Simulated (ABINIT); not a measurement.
# CaC₂: electron bands

CaC₂, tetragonal, space group I4/mmm (No. 139), with a = 3.869 Å and c = 6.404 Å. The plot shows bands computed with PBEsol in ABINIT (a plane-wave cutoff of 1007 eV). Dots are the computed points. Zero is the top of the valence band.

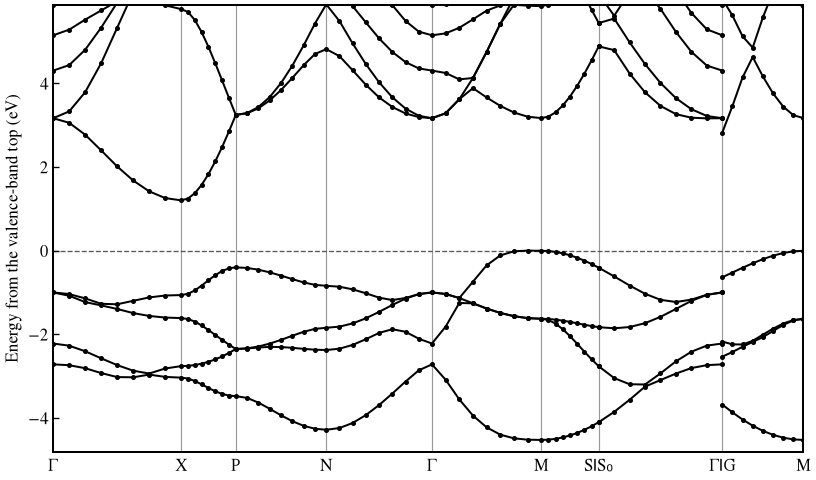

On the lines shown, the highest filled state is between M and Γ (about 12 % of the way from M), the lowest empty one at X. The gap between them is 1.20 eV and indirect; the smallest vertical gap is 2.26 eV, at X. The top valence bands (4 of them) reach down to −4.5 eV. PBEsol as a rule gives too small a gap, so the measured one is probably larger. Whether CaC₂ takes this structure at room conditions isn't tested here.

| point | highest filled (eV) | lowest empty (eV) | difference (eV) |
| --- | --- | --- | --- |
| Γ | −1.00 | 3.17 | 4.17 |
| X | −1.06 | 1.20 | 2.26 |
| P | −0.40 | 3.24 | 3.64 |
| N | −0.84 | 4.82 | 5.66 |
| M | 0.00 | 3.17 | 3.17 |
| S | −0.41 | 4.88 | 5.29 |
| S₀ | −0.41 | 4.88 | 5.29 |
| G | −0.64 | 2.82 | 3.46 |

Measured cost of this study's runs, whether or not they are used above (ABINIT, PBEsol, CaC2, 3 atoms, cutoff 37 Ha), all on 4 MPI ranks of Arm Neoverse V1, shared host:

| run | k-mesh | wall time |
| --- | --- | --- |
| SCF | 8×8×8 | 33 s |
| bands | – | 35 s |

Each time is that of one step. Some steps read the files of earlier runs, which need not all be listed here.
